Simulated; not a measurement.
Geometry relaxation, with input and output: Al2O3 (part 1 of 2)

Al2O3 (R-3c, 10 atoms in the cell), computed with DFT, r2SCAN, plane waves, PAW, no spin polarisation.

The structure derives from an entry of the Crystallography Open Database. Figures and captions count atoms from 1; the log counts them from 0 in places.

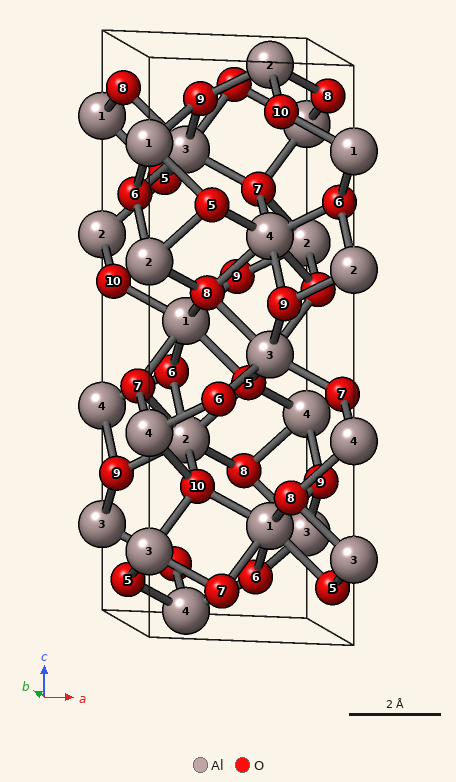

Figure 1. The structure as given in the input (ball-and-stick view of the cell 3 times as large as that of the calculation, set on its symmetry axes, seen slightly off an axis; atoms are numbered from 1 in the order of the input). An atom can appear more than once, as a periodic image.

Input file:
```yaml
crystal:
  lattice:
    - [2.3785015489, 1.3732285095, 4.32923]
    - [-2.3785015489, 1.3732285095, 4.32923]
    - [0.0, -2.7464570191, 4.32923]
  atoms:
    - { symbol: Al, position: [0.85218, 0.85218, 0.85218] }
    - { symbol: Al, position: [0.64782, 0.64782, 0.64782] }
    - { symbol: Al, position: [0.14782, 0.14782, 0.14782] }
    - { symbol: Al, position: [0.35218, 0.35218, 0.35218] }
    - { symbol: O, position: [0.05625, 0.44375, 0.75] }
    - { symbol: O, position: [0.75, 0.05625, 0.44375] }
    - { symbol: O, position: [0.44375, 0.75, 0.05625] }
    - { symbol: O, position: [0.94375, 0.55625, 0.25] }
    - { symbol: O, position: [0.25, 0.94375, 0.55625] }
    - { symbol: O, position: [0.55625, 0.25, 0.94375] }
basis:
  ecutwfc: 500
kpoints:
  mp_grid: { grid: [6, 6, 6] }
hamiltonian:
  xc: r2scan
scf:
  occupations: { method: gaussian, width: 0.02 }
output:
  forces: true
  eigenvalues: true
  stress: true
relax:
  adjacent_minimum: "off"
  f_tol: 0.005
  max_steps: 80
  cell: { stress_tol: 0.05 }
  max_displacement: 0.05
```

Machine: 4 threads of Intel Xeon (Granite Rapids), 32 GiB of memory available, shared host.

Launched with:
```bash
dft run input.yaml --threads 4 --pin off --max-ram 10240MiB --backend cpu --events-out ev --progress --plain --runs-dir out
```

What the program printed:
```
Engine: dft, x86_64-unknown-linux-gnu
Pseudopotentials: kind: paw
Pseudopotential: Al, paw, valence charge 3, recommended cutoff 500 eV (meta_gga), Al.paw
Pseudopotential: O, paw, valence charge 6, recommended cutoff 500 eV (meta_gga), O.paw
Functional definition: r2SCAN
  parameter k0 = 0.174
  parameter k1 = 0.065
  parameter a1 = 4.9479
  exchange = r2scan_x(k0 = k0, k1 = k1, a1 = a1)
  correlation = r2scan_c
Crystal: 10 atoms, lattice volume = 84.841 Å³
Basis set: ecut = 500 eV, 2169 PW (Γ), exchange–correlation on 160×160×160 points (64 copies of the dense FFT grid, shifted against one another)
Bands: 34, of which v1, the nominal top of the filled ones, is band 24 counted from 1 (23 counted from 0)
Symmetry: 12 space group operations
Space group: R-3c (ITA 167), of the structure as read, at distance tolerance 4.4e-5 Å
k-points: 32 of 216
Non-local potential: Al, projectors of the file, l = 0: 2, l = 1: 2, l = 2: 1
Non-local potential: O, projectors of the file, l = 0: 2, l = 1: 2, l = 2: 1
PAW form: soft (Blöchl's): semilocal exchange-correlation on the pseudo side does not see the compensation charge
PAW frozen core: Al, regenerated for the run's functional (the file was generated under x = pbe(κ = 0.804, μ = 0.2195149727645171), c = pbe(β = 0.06672455060314922))
PAW frozen core: O, regenerated for the run's functional (the file was generated under x = pbe(κ = 0.804, μ = 0.2195149727645171), c = pbe(β = 0.06672455060314922))
PAW one-centre angular grid: Al, 302 points (default); XC on 160 Gauss nodes
PAW one-centre angular grid: O, 302 points (default); XC on 160 Gauss nodes
Initial density: superposition of atomic densities (neutral atoms: chi_scale 0, normalization atom), corrected by the library's trained network
Initial wavefunctions: pseudopotential atomic-orbital guess
Functional: x = r2scan, c = r2scan; τ floored in thin density (d = 2e-4 eV/Å³)
SCF iter   1: F=—  HF=-5590.105906 eV  |F-HF|=—  |Δ(HF+E_count)|=         —  Δρ=8.07e-3  dr2=5.20e-2  dr2_τ=6.31e-1  ethr=1.77e-3  ⟨swp⟩=8.0  Hψ=6036  notcnv=0  defer=2
preconditioner: auto → Resta (q_TF=auto, 2.481 Å⁻¹)  ε∞=3.2  [insulator: Δε(μ)=7.070 eV  Ē_g=19.016 eV  σ=0.020 eV  W_gap=1.00  n_scr=20 (ndim 8)  ℏωp=27.9 eV  f_vac=0.000  D(μ)=0.00/eV (n_scr^D=0)  ε∞_Penn≈3.2]
SCF iter   2: F=—  HF=-5590.629507 eV  |F-HF|=—  |Δ(HF+E_count)|=   5.24e-1  Δρ=5.83e-3  dr2=2.21e-2  dr2_τ=9.99e-4  ethr=1.08e-4  ⟨swp⟩=3.2  Hψ=2528  notcnv=0  defer=122
SCF iter   3: F=—  HF=-5590.626706 eV  |F-HF|=—  |Δ(HF+E_count)|=   2.80e-3  Δρ=2.35e-3  dr2=3.73e-3  dr2_τ=2.25e-4  ethr=4.60e-5  ⟨swp⟩=3.0  Hψ=2095  notcnv=0  defer=122
SCF iter   4: F=—  HF=-5590.626063 eV  |F-HF|=—  |Δ(HF+E_count)|=   6.43e-4  Δρ=6.99e-4  dr2=4.16e-4  dr2_τ=5.00e-5  ethr=7.77e-6  ⟨swp⟩=2.0  Hψ=1868  notcnv=0  defer=122
SCF iter   5: F=—  HF=-5590.626009 eV  |F-HF|=—  |Δ(HF+E_count)|=   5.42e-5  Δρ=3.27e-4  dr2=9.12e-5  dr2_τ=1.49e-6  ethr=8.67e-7  ⟨swp⟩=2.0  Hψ=1681  notcnv=0  defer=122
SCF iter   6: F=—  HF=-5590.625996 eV  |F-HF|=—  |Δ(HF+E_count)|=   1.31e-5  Δρ=9.72e-5  dr2=7.92e-6  dr2_τ=1.49e-7  ethr=1.90e-7  ⟨swp⟩=2.1  Hψ=1652  notcnv=0  defer=122
SCF iter   7: F=—  HF=-5590.625994 eV  |F-HF|=—  |Δ(HF+E_count)|=   1.52e-6  Δρ=1.20e-5  dr2=1.21e-7  dr2_τ=2.39e-9  ethr=1.65e-8  ⟨swp⟩=2.0  Hψ=1541  notcnv=0  defer=122
SCF iter   8: F=-5590.625994 eV  HF=-5590.625994 eV  |F-HF|=8.31e-10  |Δ(HF+E_count)|=   2.47e-8  Δρ=1.47e-6  dr2=1.71e-9  dr2_τ=1.10e-10  ethr=2.08e-10  ⟨swp⟩=11.4  Hψ=5058  notcnv=0
SCF 1 converged in 8 iterations: F = -5590.625994 eV  dr2 = 1.71e-9
  greatest PAW one-centre occupation: 0.866 electrons in one spin orbital (limit 2), on the O atom at site 9 (counted from 0), in its partial waves of l = 0
relax step   1: F+E_penalty+E_count = -5590.62599408 eV  Δ(F+E_penalty+E_count) = +0.000e0 eV  max|allowed force component| = 5.991e-2 eV/Å  Δτ_max = 0.0000 Å  P = +0.375 GPa  Ω = 84.841 Å³  (8 SCF iters, dr2 threshold 1.00e-7 eV, accepted)
Crystal: 10 atoms, lattice volume = 84.900 Å³
Initial density: handed on by an earlier stage of this run
Initial wavefunctions: those handed on with the density
iter 1 solved again at ethr=7.37e-8 eV; its pass at ethr=3.10e-3 eV (dr2=3.54e-5 eV) is discarded
SCF iter   1: F=—  HF=-5590.626331 eV  |F-HF|=—  |Δ(HF+E_count)|=         —  Δρ=2.33e-4  dr2=3.94e-5  dr2_τ=2.91e-4  ethr=7.37e-8  ⟨swp⟩=2.3  Hψ=4573  notcnv=0
preconditioner: auto → Resta (q_TF=auto, 2.481 Å⁻¹)  ε∞=3.2  [insulator: Δε(μ)=7.139 eV  Ē_g=18.934 eV  σ=0.020 eV  W_gap=1.00  n_scr=20 (ndim 8)  ℏωp=27.9 eV  f_vac=0.000  D(μ)=0.00/eV (n_scr^D=0)  ε∞_Penn≈3.2]
SCF iter   2: F=—  HF=-5590.626332 eV  |F-HF|=—  |Δ(HF+E_count)|=   1.48e-6  Δρ=9.90e-5  dr2=7.51e-6  dr2_τ=5.24e-7  ethr=7.37e-8  ⟨swp⟩=2.2  Hψ=1746  notcnv=0
SCF iter   3: F=—  HF=-5590.626331 eV  |F-HF|=—  |Δ(HF+E_count)|=   1.10e-6  Δρ=2.87e-5  dr2=6.56e-7  dr2_τ=7.14e-8  ethr=1.57e-8  ⟨swp⟩=2.5  Hψ=1671  notcnv=0
SCF iter   4: F=-5590.626331 eV  HF=-5590.626331 eV  |F-HF|=2.40e-9  |Δ(HF+E_count)|=   4.51e-8  Δρ=6.60e-6  dr2=2.68e-8  dr2_τ=1.71e-9  ethr=1.09e-9  ⟨swp⟩=6.8  Hψ=4994  notcnv=0
SCF 2 converged in 4 iterations: F = -5590.626331 eV  dr2 = 2.68e-8
relax step   2: F+E_penalty+E_count = -5590.62633128 eV  Δ(F+E_penalty+E_count) = -3.372e-4 eV  max|allowed force component| = 3.562e-2 eV/Å  Δτ_max = 0.0015 Å  P = +0.177 GPa  Ω = 84.900 Å³  energy of the carried Pulay correction = -2.930e-5 eV  (4 SCF iters, dr2 threshold 5.24e-7 eV, accepted)
Crystal: 10 atoms, lattice volume = 84.971 Å³
iter 1 solved again at ethr=7.09e-8 eV; its pass at ethr=3.10e-3 eV (dr2=3.40e-5 eV) is discarded
SCF iter   1: F=—  HF=-5590.626451 eV  |F-HF|=—  |Δ(HF+E_count)|=         —  Δρ=2.26e-4  dr2=3.63e-5  dr2_τ=4.34e-5  ethr=7.09e-8  ⟨swp⟩=2.0  Hψ=4554  notcnv=0
preconditioner: auto → Resta (q_TF=auto, 2.481 Å⁻¹)  ε∞=3.2  [insulator: Δε(μ)=7.134 eV  Ē_g=18.926 eV  σ=0.020 eV  W_gap=1.00  n_scr=20 (ndim 8)  ℏωp=27.9 eV  f_vac=0.000  D(μ)=0.00/eV (n_scr^D=0)  ε∞_Penn≈3.2]
SCF iter   2: F=—  HF=-5590.626459 eV  |F-HF|=—  |Δ(HF+E_count)|=   7.99e-6  Δρ=8.59e-5  dr2=4.82e-6  dr2_τ=6.39e-7  ethr=7.09e-8  ⟨swp⟩=2.2  Hψ=1686  notcnv=0
SCF iter   3: F=—  HF=-5590.626458 eV  |F-HF|=—  |Δ(HF+E_count)|=   2.23e-7  Δρ=3.01e-5  dr2=5.87e-7  dr2_τ=5.83e-8  ethr=1.00e-8  ⟨swp⟩=2.0  Hψ=1681  notcnv=0
SCF iter   4: F=-5590.626458 eV  HF=-5590.626458 eV  |F-HF|=1.77e-9  |Δ(HF+E_count)|=   3.88e-8  Δρ=5.33e-6  dr2=2.06e-8  dr2_τ=1.30e-9  ethr=2.30e-10  ⟨swp⟩=6.1  Hψ=4731  notcnv=0
SCF 3 converged in 4 iterations: F = -5590.626458 eV  dr2 = 2.06e-8
relax step   3: F+E_penalty+E_count = -5590.62645846 eV  Δ(F+E_penalty+E_count) = -1.272e-4 eV  max|allowed force component| = 1.186e-2 eV/Å  Δτ_max = 0.0014 Å  P = -0.038 GPa  Ω = 84.971 Å³  energy of the carried Pulay correction = -6.481e-5 eV  (4 SCF iters, dr2 threshold 1.10e-7 eV, accepted)
Crystal: 10 atoms, lattice volume = 84.952 Å³
iter 1 solved again at ethr=3.11e-8 eV; its pass at ethr=3.10e-3 eV (dr2=1.49e-5 eV) is discarded
SCF iter   1: F=—  HF=-5590.626485 eV  |F-HF|=—  |Δ(HF+E_count)|=         —  Δρ=1.19e-4  dr2=1.59e-5  dr2_τ=6.13e-5  ethr=3.11e-8  ⟨swp⟩=2.1  Hψ=4671  notcnv=0
preconditioner: auto → Resta (q_TF=auto, 2.481 Å⁻¹)  ε∞=3.2  [insulator: Δε(μ)=7.136 eV  Ē_g=18.931 eV  σ=0.020 eV  W_gap=1.00  n_scr=20 (ndim 8)  ℏωp=27.9 eV  f_vac=0.000  D(μ)=0.00/eV (n_scr^D=0)  ε∞_Penn≈3.2]
SCF iter   2: F=—  HF=-5590.626485 eV  |F-HF|=—  |Δ(HF+E_count)|=   4.60e-7  Δρ=6.47e-5  dr2=4.46e-6  dr2_τ=1.13e-7  ethr=3.11e-8  ⟨swp⟩=2.2  Hψ=1844  notcnv=0
SCF iter   3: F=—  HF=-5590.626483 eV  |F-HF|=—  |Δ(HF+E_count)|=   1.48e-6  Δρ=1.22e-5  dr2=6.99e-8  dr2_τ=1.53e-8  ethr=9.29e-9  ⟨swp⟩=2.0  Hψ=1664  notcnv=0
SCF iter   4: F=-5590.626484 eV  HF=-5590.626484 eV  |F-HF|=2.54e-9  |Δ(HF+E_count)|=   1.81e-8  Δρ=4.95e-6  dr2=1.23e-8  dr2_τ=8.48e-10  ethr=6.87e-11  ⟨swp⟩=6.2  Hψ=4596  notcnv=0
SCF 4 converged in 4 iterations: F = -5590.626484 eV  dr2 = 1.23e-8
relax step   4: F+E_penalty+E_count = -5590.62648352 eV  Δ(F+E_penalty+E_count) = -2.506e-5 eV  max|allowed force component| = 1.508e-3 eV/Å  Δτ_max = 0.0004 Å  P = +0.016 GPa  Ω = 84.952 Å³  energy of the carried Pulay correction = -5.538e-5 eV  (4 SCF iters, dr2 threshold 3.30e-8 eV, accepted)
Crystal: 10 atoms, lattice volume = 84.958 Å³
iter 1 solved again at ethr=2.02e-9 eV; its pass at ethr=3.10e-3 eV (dr2=9.69e-7 eV) is discarded
SCF iter   1: F=—  HF=-5590.626492 eV  |F-HF|=—  |Δ(HF+E_count)|=         —  Δρ=4.41e-5  dr2=1.14e-6  dr2_τ=3.83e-6  ethr=2.02e-9  ⟨swp⟩=3.4  Hψ=5008  notcnv=0
preconditioner: auto → Resta (q_TF=auto, 2.481 Å⁻¹)  ε∞=3.2  [insulator: Δε(μ)=7.137 eV  Ē_g=18.930 eV  σ=0.020 eV  W_gap=1.00  n_scr=20 (ndim 8)  ℏωp=27.9 eV  f_vac=0.000  D(μ)=0.00/eV (n_scr^D=0)  ε∞_Penn≈3.2]
SCF iter   2: F=—  HF=-5590.626492 eV  |F-HF|=—  |Δ(HF+E_count)|=   8.05e-7  Δρ=2.52e-5  dr2=3.52e-7  dr2_τ=1.13e-8  ethr=2.02e-9  ⟨swp⟩=2.3  Hψ=1846  notcnv=0
SCF iter   3: F=-5590.626492 eV  HF=-5590.626492 eV  |F-HF|=1.50e-9  |Δ(HF+E_count)|=   1.64e-8  Δρ=5.83e-6  dr2=2.14e-8  dr2_τ=4.87e-9  ethr=7.38e-11  ⟨swp⟩=4.4  Hψ=4780  notcnv=0
SCF 5 converged in 3 iterations: F = -5590.626492 eV  dr2 = 2.14e-8
relax step   5: F+E_penalty+E_count = -5590.62649248 eV  Δ(F+E_penalty+E_count) = -8.960e-6 eV  max|allowed force component| = 7.869e-5 eV/Å  Δτ_max = 0.0003 Å  P = -0.001 GPa  Ω = 84.958 Å³  energy of the carried Pulay correction = -5.868e-5 eV  (3 SCF iters, dr2 threshold 3.54e-8 eV, accepted)
Initial wavefunctions: pseudopotential atomic-orbital guess (no wavefunctions were taken with the density)
iter 1 solved again at ethr=2.29e-8 eV; its pass at ethr=3.10e-3 eV (dr2=1.10e-5 eV) is discarded
SCF iter   1: F=—  HF=-5590.626535 eV  |F-HF|=—  |Δ(HF+E_count)|=         —  Δρ=2.75e-5  dr2=3.41e-8  dr2_τ=9.97e-9  ethr=2.29e-8  ⟨swp⟩=3.6  Hψ=9215  notcnv=0
SCF iter   2: F=—  HF=-5590.626535 eV  |F-HF|=—  |Δ(HF+E_count)|=   1.82e-7  Δρ=1.37e-5  dr2=7.33e-9  dr2_τ=6.14e-8  ethr=7.10e-11  ⟨swp⟩=2.0  Hψ=1719  notcnv=0
SCF iter   3: F=—  HF=-5590.626535 eV  |F-HF|=—  |Δ(HF+E_count)|=   4.59e-7  Δρ=3.31e-6  dr2=1.13e-9  dr2_τ=3.32e-9  ethr=1.53e-11  ⟨swp⟩=2.3  Hψ=1714  notcnv=0
SCF iter   4: F=—  HF=-5590.626535 eV  |F-HF|=—  |Δ(HF+E_count)|=   2.49e-8  Δρ=7.14e-7  dr2=3.70e-11  dr2_τ=1.61e-10  ethr=1.00e-12  ⟨swp⟩=4.0  Hψ=4902  notcnv=0
SCF iter   5: F=-5590.626535 eV  HF=-5590.626535 eV  |F-HF|=3.64e-12  |Δ(HF+E_count)|=   1.27e-9  Δρ=2.30e-8  dr2=2.45e-13  dr2_τ=7.98e-14  ethr=1.00e-12  ⟨swp⟩=3.0  Hψ=2752  notcnv=0
SCF 6 converged in 5 iterations: F = -5590.626535 eV  dr2 = 2.45e-13
relax step   6: F+E_penalty+E_count = -5590.62653538 eV  Δ(F+E_penalty+E_count) = -4.291e-5 eV  max|allowed force component| = 5.163e-5 eV/Å  Δτ_max = 0.0000 Å  P = -0.002 GPa  Ω = 84.958 Å³  stress off target by 4.41e-3 GPa  SCF on the basis re-selected at this cell (its energy is not comparable with the rows above)  (5 SCF iters)
```

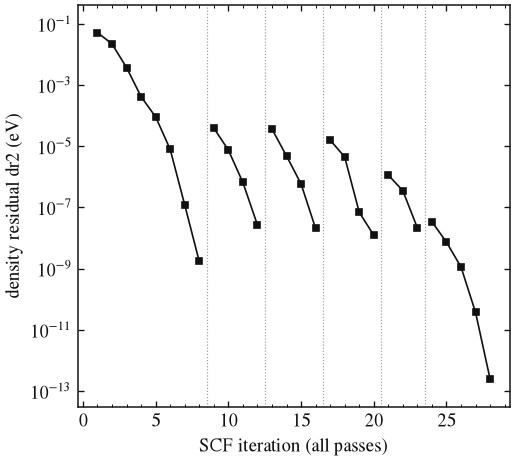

Figure 2. Convergence of the self-consistent field: density residual dr2 against the SCF iteration. The dotted lines part the SCF passes of the relaxation: geometry steps, rejected trials and re-solves on a re-selected basis. The 6 passes take 3 to 8 iterations each, 28 in all.
